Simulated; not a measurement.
# LaCrAsO: which magnetic order is lowest

Does LaCrAsO prefer parallel or opposed moments?

Main program and level: unnamed code; PBE; plane-wave spin-polarised DFT, collinear, PAW, self-consistent single point; PAW set soft_1.

### 1. The structure

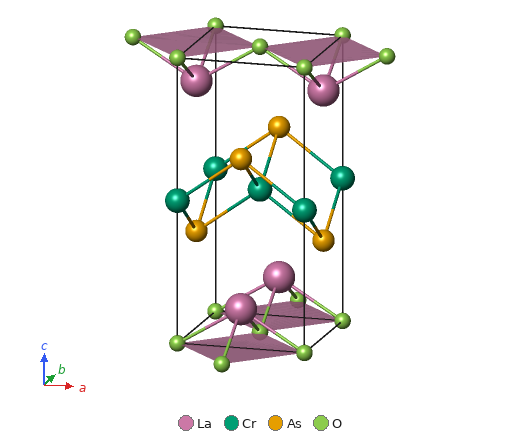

The starting structure, seen slightly off an axis (lanthanum pink, chromium teal, arsenic orange, oxygen green). Some periodic images of atoms are drawn too.

### 2. Run 1 (ferro ++)

The first start has every moment pointing the same way.

File input.yaml:

```yaml
crystal:
  lattice:
    - [4.0412, 0.0, 0.0]
    - [0.0, 4.0412, 0.0]
    - [0.0, 0.0, 8.9863]
  atoms:
    - { symbol: La, position: [0.5, 0.0, 0.1365] }
    - { symbol: La, position: [0.0, 0.5, 0.8635] }
    - { symbol: Cr, position: [0.0, 0.0, 0.5], spin: 2.5 }
    - { symbol: Cr, position: [0.5, 0.5, 0.5], spin: 2.5 }
    - { symbol: As, position: [0.5, 0.0, 0.6625] }
    - { symbol: As, position: [0.0, 0.5, 0.3375] }
    - { symbol: O, position: [0.0, 0.0, 0.0] }
    - { symbol: O, position: [0.5, 0.5, 0.0] }
magnetization:
  spin_polarized: true
kpoints:
  mp_grid: { grid: [8, 8, 4] }
hamiltonian:
  xc: pbe
  pseudopotentials: { kind: paw, paw: { folder: soft_1 } }
scf:
  occupations: { method: fermi_dirac, width: 0.05 }
  lower_state_search: "off"
checkpoint:
  write: ground.run
  compress: false
  write_wavefunctions: false
  write_every: 100000
```

On the command line:

```sh
$ dft run input.yaml --threads 8 --pin off --max-ram 15360MiB --backend cpu --events-out ev --progress --plain --runs-dir out
```

Numbers of over 12 decimals in the logs are rounded to 6 here.

Log:

```text
Engine: dft, x86_64-unknown-linux-gnu
Pseudopotentials: kind: paw
Pseudopotential: La, paw, valence charge 11, recommended cutoff 420 eV (normal), soft_1/La.paw
Pseudopotential: Cr, paw, valence charge 14, recommended cutoff 420 eV (normal), soft_1/Cr.paw
Pseudopotential: As, paw, valence charge 15, recommended cutoff 420 eV (normal), soft_1/As.paw
Pseudopotential: O, paw, valence charge 6, recommended cutoff 420 eV (normal), soft_1/O.paw
Functional definition: PBE
  parameter kappa = 0.804
  parameter beta = 0.066725
  exchange = pbe_x(kappa = kappa, mu = beta*pi^2/3)
  correlation = pbe_c(beta = beta)
Crystal: 8 atoms, lattice volume = 146.758 Å³
Basis set: ecut = 420 eV, 2887 PW (Γ)
Bands: 59, of which v1, the nominal top of the filled ones, is band 46 counted from 1 (45 counted from 0)
Symmetry: 16 space group operations
Space group: P4/nmm (ITA 129), of the structure as read, at distance tolerance 5.3e-5 Å
Magnetic group: BNS 129.411 (UNI 1071), of the structure as read, at distance tolerance 5.3e-5 Å
k-points: 45 of 256
Non-local potential: La, projectors of the file, l = 0: 3, l = 1: 2, l = 2: 2, l = 3: 3
Non-local potential: Cr, projectors of the file, l = 0: 3, l = 1: 2, l = 2: 3, l = 3: 1
Non-local potential: As, projectors of the file, l = 0: 2, l = 1: 2, l = 2: 3, l = 3: 1
Non-local potential: O, projectors of the file, l = 0: 2, l = 1: 2, l = 2: 1
PAW form: soft (Blöchl's): semilocal exchange-correlation on the pseudo side does not see the compensation charge
PAW one-centre angular grid: La, 590 points (default); XC on 64 Gauss nodes
PAW one-centre angular grid: Cr, 590 points (default); XC on 64 Gauss nodes
PAW one-centre angular grid: As, 590 points (default); XC on 64 Gauss nodes
PAW one-centre angular grid: O, 110 points (default); XC on 64 Gauss nodes
Initial density: superposition of atomic densities (chi_scale 0.1, normalization cell, long waves 38 % of neutral atoms (reshape's long-wave potential 1.38 eV rms, cloud 2.73 Å wide))
Starting moments: Σ|m| = 5 μB on 2 of 8 sites
Initial wavefunctions: pseudopotential atomic-orbital guess
Functional: x = pbe(κ = 0.804, μ = 0.219515), c = pbe(β = 0.066725)
SCF iter   1: F=—  HF=-30116.683398 eV  |F-HF|=—  |Δ(HF+E_count)|=         —  Δρ=6.68e-2 (↑6.06e-2 ↓6.68e-2)  dr2=6.63e1  dr2_m=8.27e-1  M=4.134 μB ∫|m|=4.522 μB  β_m=0.30  ethr=3.10e-3  ⟨swp⟩=6.3  Hψ=21018  notcnv=0
preconditioner: auto → Kerker (q_TF=auto, 2.524 Å⁻¹)  [metal: Δε(μ)=0.002 eV  Ē_g=9.095 eV  σ=0.050 eV  W_gap=0.01  n_scr=38 (ndim 8)  ℏωp=22.1 eV  f_vac=0.000  D(μ)=9.00/eV (n_scr^D=84)]
spin=Collinear: Kerker preconditioning applied to the charge; magnetization (m = ρ↑ − ρ↓) channel mixes plain (no charge-response kernel on spin).
SCF iter   2: F=—  HF=-30114.141393 eV  |F-HF|=—  |Δ(HF+E_count)|=    2.54e0  Δρ=4.04e-2 (↑4.04e-2 ↓2.04e-2)  dr2=8.44e0  dr2_m=5.05e-1  M=4.274 μB ∫|m|=4.611 μB  β_m=0.30  ethr=3.10e-3  ⟨swp⟩=4.1  Hψ=11231  notcnv=0  defer=373
SCF iter   3: F=—  HF=-30113.644704 eV  |F-HF|=—  |Δ(HF+E_count)|=   4.97e-1  Δρ=1.67e-2 (↑1.56e-2 ↓1.67e-2)  dr2=7.79e0  dr2_m=1.08e-1  M=4.443 μB ∫|m|=4.882 μB  β_m=1.00  ethr=3.10e-3  ⟨swp⟩=2.8  Hψ=8192  notcnv=0  defer=457
SCF iter   4: F=—  HF=-30113.171120 eV  |F-HF|=—  |Δ(HF+E_count)|=   4.74e-1  Δρ=1.02e-2 (↑1.02e-2 ↓8.00e-3)  dr2=4.76e0  dr2_m=1.15e-2  M=4.519 μB ∫|m|=5.086 μB  β_m=1.00  ethr=3.10e-3  ⟨swp⟩=2.6  Hψ=6499  notcnv=0  defer=457
SCF iter   5: F=—  HF=-30112.548874 eV  |F-HF|=—  |Δ(HF+E_count)|=   6.22e-1  Δρ=7.96e-3 (↑7.96e-3 ↓6.30e-3)  dr2=1.09e0  dr2_m=8.15e-3  M=4.613 μB ∫|m|=5.216 μB  β_m=1.00  ethr=3.10e-3  ⟨swp⟩=3.5  Hψ=8944  notcnv=0  defer=460
SCF iter   6: F=—  HF=-30112.456167 eV  |F-HF|=—  |Δ(HF+E_count)|=   9.27e-2  Δρ=4.77e-3 (↑4.77e-3 ↓4.13e-3)  dr2=4.86e-1  dr2_m=1.34e-3  M=4.660 μB ∫|m|=5.272 μB  β_m=1.00  ethr=1.19e-3  ⟨swp⟩=3.4  Hψ=6328  notcnv=0  defer=464
SCF iter   7: F=—  HF=-30112.325500 eV  |F-HF|=—  |Δ(HF+E_count)|=   1.31e-1  Δρ=4.18e-3 (↑4.18e-3 ↓3.69e-3)  dr2=8.73e-2  dr2_m=5.44e-4  M=4.670 μB ∫|m|=5.271 μB  β_m=0.30  ethr=5.28e-4  ⟨swp⟩=4.9  Hψ=9759  notcnv=0  defer=450
Mixer restart at iter 7: flushing history
spin-set hold released at iteration 7 (site moments contracting): the magnetisation degrees of freedom join the quasi-Newton model from the next iteration; the mixer history was flushed
SCF iter   8: F=—  HF=-30112.333048 eV  |F-HF|=—  |Δ(HF+E_count)|=   7.55e-3  Δρ=2.48e-3 (↑2.48e-3 ↓2.45e-3)  dr2=3.89e-2  dr2_m=2.25e-4  M=4.685 μB ∫|m|=5.292 μB  β_m=0.53  ethr=9.49e-5  ⟨swp⟩=2.6  Hψ=6516  notcnv=0  defer=431
SCF iter   9: F=—  HF=-30112.345702 eV  |F-HF|=—  |Δ(HF+E_count)|=   1.27e-2  Δρ=1.80e-3 (↑1.80e-3 ↓1.40e-3)  dr2=2.40e-2  dr2_m=1.41e-4  M=4.689 μB ∫|m|=5.294 μB  β_m=0.55  ethr=4.23e-5  ⟨swp⟩=2.9  Hψ=8532  notcnv=0  defer=431
SCF iter  10: F=—  HF=-30112.344922 eV  |F-HF|=—  |Δ(HF+E_count)|=   7.80e-4  Δρ=9.46e-4 (↑9.46e-4 ↓5.58e-4)  dr2=4.46e-3  dr2_m=1.48e-4  M=4.705 μB ∫|m|=5.320 μB  β_m=0.57  ethr=2.61e-5  ⟨swp⟩=2.2  Hψ=6323  notcnv=0  defer=431
SCF iter  11: F=—  HF=-30112.344502 eV  |F-HF|=—  |Δ(HF+E_count)|=   4.20e-4  Δρ=2.75e-4 (↑2.75e-4 ↓2.58e-4)  dr2=9.65e-4  dr2_m=6.44e-6  M=4.705 μB ∫|m|=5.319 μB  β_m=0.78  ethr=4.84e-6  ⟨swp⟩=2.9  Hψ=7709  notcnv=0  defer=431
SCF iter  12: F=—  HF=-30112.344576 eV  |F-HF|=—  |Δ(HF+E_count)|=   7.39e-5  Δρ=1.06e-4 (↑1.06e-4 ↓9.45e-5)  dr2=1.63e-4  dr2_m=3.76e-7  M=4.706 μB ∫|m|=5.321 μB  β_m=0.85  ethr=1.05e-6  ⟨swp⟩=2.0  Hψ=7326  notcnv=0  defer=431
SCF iter  13: F=—  HF=-30112.344566 eV  |F-HF|=—  |Δ(HF+E_count)|=   1.06e-5  Δρ=5.95e-5 (↑5.93e-5 ↓5.95e-5)  dr2=4.71e-5  dr2_m=5.06e-8  M=4.706 μB ∫|m|=5.321 μB  β_m=0.76  ethr=1.77e-7  ⟨swp⟩=2.0  Hψ=8134  notcnv=0  defer=431
SCF iter  14: F=—  HF=-30112.344562 eV  |F-HF|=—  |Δ(HF+E_count)|=   3.43e-6  Δρ=3.06e-5 (↑3.06e-5 ↓2.93e-5)  dr2=3.30e-5  dr2_m=1.86e-8  M=4.706 μB ∫|m|=5.321 μB  β_m=0.79  ethr=5.12e-8  ⟨swp⟩=2.0  Hψ=8265  notcnv=0  defer=431
SCF iter  15: F=—  HF=-30112.344558 eV  |F-HF|=—  |Δ(HF+E_count)|=   3.80e-6  Δρ=3.22e-5 (↑3.22e-5 ↓1.35e-5)  dr2=1.12e-5  dr2_m=1.46e-7  M=4.705 μB ∫|m|=5.321 μB  β_m=0.75  ethr=3.59e-8  ⟨swp⟩=2.0  Hψ=5531  notcnv=0  defer=431
SCF iter  16: F=—  HF=-30112.344557 eV  |F-HF|=—  |Δ(HF+E_count)|=   1.14e-6  Δρ=1.43e-5 (↑1.43e-5 ↓6.04e-6)  dr2=1.11e-6  dr2_m=5.51e-8  M=4.705 μB ∫|m|=5.320 μB  β_m=0.87  ethr=1.22e-8  ⟨swp⟩=2.0  Hψ=5365  notcnv=0  defer=431
SCF iter  17: F=-30112.344557 eV  HF=-30112.344557 eV  |F-HF|=1.60e-8  |Δ(HF+E_count)|=   8.86e-8  Δρ=3.55e-6 (↑2.65e-6 ↓3.55e-6)  dr2=5.74e-8  dr2_m=2.12e-9  M=4.705 μB ∫|m|=5.320 μB  ethr=1.09e-10  ⟨swp⟩=2.0  Hψ=14284  notcnv=0
SCF 1 converged in 17 iterations: F = -30112.344557 eV  dr2 = 5.74e-8
  greatest PAW one-centre occupation: 1.000 electrons in one spin orbital (limit 2), on the Cr atom at site 3 (counted from 0), in its partial waves of l = 0
SCF converged after 17 iterations
Magnetization: 4.7054 μB (48.3527 up, 43.6473 down)
Absolute magnetization: 5.3205 μB (∫|ρ↑−ρ↓|, with the PAW one-centre terms)
Spin contamination: 0.1667 ħ² per cell (⟨S²⟩ above its minimum at these occupations)
Per-site moments (μB) at R_I (Å): [(-0.00258801, 0.975058), (-0.00258801, 0.975058), (2.189905, 1.028377), (2.189905, 1.028377), (-0.082868, 1.028377), (-0.082868, 1.028377), (0.000715915, 0.975058), (0.000715915, 0.975058)]
Free energy (F): -30112.344557 eV
Harris-Foulkes:  -30112.344557 eV  (|F-HF|=1.60e-8)
Internal energy: -30112.313169 eV  (E = F + TS)
E sigma→0 (E₀):  -30112.328863 eV
Entropy (-TS):   -0.031388 eV (-3.924 meV/atom)
Fermi energy:    12.317898 eV
--- Per-component energies (eV) ---
  E_band       = -903.553587
  E_kinetic    = 1513.661286
  E_local      = -9756.660554  (includes V_loc(G=0)·N_el)
  E_nonlocal   = -414.116898
  E_hartree    = 4839.705016
  E_xc         = -803.046077
  E_vxc        = -917.173939  (∫ρ·V_xc dr)
  E_paw        = -17630.639701  (= ΣΔE_a)
  E_vpaw       = -1008.680513  (= ΣTr[D̂ρ^β])
  E_aug_tail   = 0.002917  (compensation charges beyond the density's cutoff)
  E_ewald      = -7861.219160
  E_smearing   = -0.031388  (= −TS)
  E_closure    = 0.000000  (closes the sum)
  Σ components = -30112.344557   (vs F -30112.344557, Δ=0.00e0)
```

It took 12 s on 8 threads of Intel Xeon at 2.80GHz (Skylake/Cascade Lake), shared host; peak memory 1.1 GiB.

Site moment by atom:

```tsv
atom	site moment (μB)
La1	0.00
La2	0.00
Cr3	2.19
Cr4	2.19
As5	-0.08
As6	-0.08
O7	0.00
O8	0.00
```

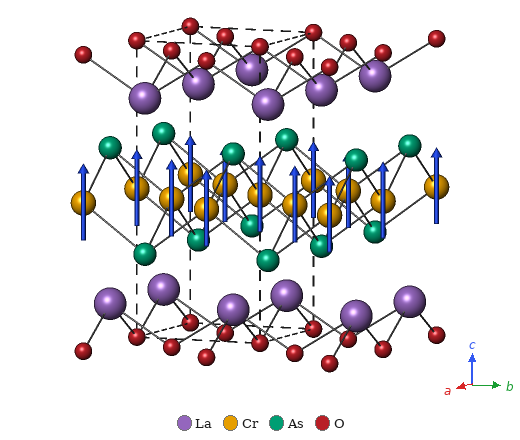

Site moment as arrows, the longest 2.19 μB. Up and down stand for the sign. Arrows give size and sign along the axis of quantisation, drawn up and down the page. 2×2×1 cells are drawn. Some periodic images of atoms are drawn too.

The run ends ferromagnetic, with moments up to 2.19 μB.

### 3. Order 2, typed as antiferro +−

Now an order with opposed moments, at the same cutoff and smearing.

input.yaml, as its differences from that of step 2:

```diff
@@ -9,3 +9,3 @@
     - { symbol: Cr, position: [0.0, 0.0, 0.5], spin: 2.5 }
-    - { symbol: Cr, position: [0.5, 0.5, 0.5], spin: 2.5 }
+    - { symbol: Cr, position: [0.5, 0.5, 0.5], spin: -2.5 }
     - { symbol: As, position: [0.5, 0.0, 0.6625] }
```

Log:

```text
[...]
Crystal: 8 atoms, lattice volume = 146.758 Å³
Basis set: ecut = 420 eV, 2887 PW (Γ)
Bands: 59, of which v1, the nominal top of the filled ones, is band 46 counted from 1 (45 counted from 0)
Symmetry: 8 space group operations
[...]
k-points: 45 of 256 (time reversal used)
[...]
Starting moments: Σ|m| = 5 μB on 2 of 8 sites
Starting magnetic order: antiferromagnet; an inversion exchanges its spin sublattices: spin-degenerate at every k-point
[...]
SCF iter   1: F=—  HF=-30116.897968 eV  |F-HF|=—  |Δ(HF+E_count)|=         —  Δρ=6.35e-2 (↑6.35e-2 ↓6.35e-2)  dr2=7.48e1  dr2_m=3.03e-1  M=0.000 μB ∫|m|=5.201 μB  β_m=1.00  ethr=3.10e-3  ⟨swp⟩=6.2  Hψ=20777  notcnv=0  defer=4
[...]
SCF iter  20: F=-30112.590015 eV  HF=-30112.590015 eV  |F-HF|=6.29e-8  |Δ(HF+E_count)|=   8.85e-9  Δρ=4.04e-6 (↑1.85e-6 ↓4.04e-6)  dr2=7.23e-8  dr2_m=2.42e-9  M=-0.000 μB ∫|m|=5.842 μB  ethr=1.09e-10  ⟨swp⟩=2.7  Hψ=9913  notcnv=0
SCF 1 converged in 20 iterations: F = -30112.590015 eV  dr2 = 7.23e-8
[...]
SCF converged after 20 iterations
Magnetization: -0.0000 μB (46.0000 up, 46.0000 down)
Absolute magnetization: 5.8518 μB (∫|ρ↑−ρ↓|, with the PAW one-centre terms)
[...]
Per-site moments (μB) at R_I (Å): [(-1.538107493650815e-7, 0.975058), (-1.5381074921781954e-7, 0.975058), (2.425657, 1.028377), (-2.425690, 1.028377), (-1.3952918914729948e-6, 1.028377), (-1.3952918915540374e-6, 1.028377), (-0.00790485, 0.975058), (0.00790481, 0.975058)]
Free energy (F): -30112.590015 eV
[...]
Internal energy: -30112.557141 eV  (E = F + TS)
E sigma→0 (E₀):  -30112.573578 eV
Entropy (-TS):   -0.032874 eV (-4.109 meV/atom)
Fermi energy:    12.037976 eV
[...]
```

Run time: 14 s. Hardware: 8 threads; peak memory 1 GiB.

Site moment by atom:

```tsv
atom	site moment (μB)
La1	0.00
La2	0.00
Cr3	2.43
Cr4	-2.43
As5	0.00
As6	0.00
O7	-0.01
O8	0.01
```

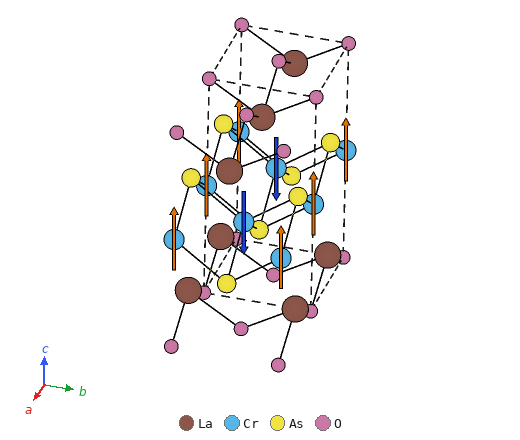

Site moment as arrows, the longest 2.43 μB. Up and down stand for the sign. Arrows give size and sign along the axis of quantisation, drawn up and down the page. The two directions have two colours. 2×1×1 cells are drawn. Some periodic images of atoms are drawn too.

The run ends antiferromagnetic, with moments up to 2.43 μB, 30.7 meV an atom below the first run in free energy.

### 4. Ranking

Lowest of the starts tried; no proof of the ground state. Ranking, by row:

```tsv
typed order	final state	order kept	energy over the lowest (meV an atom)	energy (meV a magnetic atom)	largest moment (μB)	net moment (μB a cell)	atoms
antiferro +-	antiferromagnetic	yes	0	0	2.426	0	8
ferro ++	ferromagnetic	yes	30.68	122.7	2.19	4.705	8
```

### 5. Results

```yaml
lowest_state_found: antiferromagnetic (typed antiferro +−)
largest_site_moment_in_that_state: 2.43 μB
net_moment_a_cell_in_that_state: 0 μB
next_state: ferromagnetic, 123 meV a magnetic atom higher
```

Of the runs that finished, the antiferromagnetic state from the start «antiferro +−» lies lowest, with moments up to 2.43 μB, 123 meV a magnetic atom below the next, a ferromagnetic state. A coupling run on the lowest state with moments reads a negative rotation (-0.84 meV a cell at q = (0.00, 0.00, -0.50) of its cell, a point of a coarse mesh), so another order, collinear or not, may lie lower; for orders in the ranking the self-consistent energies outweigh this reading.

**Limits.** Only free energies at a smearing of 0.05 eV are compared; with states at the Fermi level the differences shift at zero width. Only 2 distinct end states were reached, which is no proof of the ground state: further patterns and wavevectors are not in the ranking. The cell is a database entry; whether it is the phase that this substance takes at low temperature was not checked, so the results belong to this structure alone. The program's own search for lower states was off in the run that this rests on. This state has no gap, for one spin at least. Whether the real crystal is a metal was not checked: correlation or a distortion that this level or cell lacks can open a gap in such compounds.

[Logs and program files are shortened in this print: banners, set-up blocks, solver, clock and traceback lines can be left out without a mark of their own.]

[Logs are printed without paths, hosts, clocks, repeated set-up lines and the standing remarks that a program may print on its own settings, such as how far it seeks lower states.]

[Hosts, paths, dates, database ids (printed as entryN), source tags and the programs' standing remarks are cut or masked in the printed files.]

[Where a cell is said to come from a database of computed structures, the database is the Materials Project.]
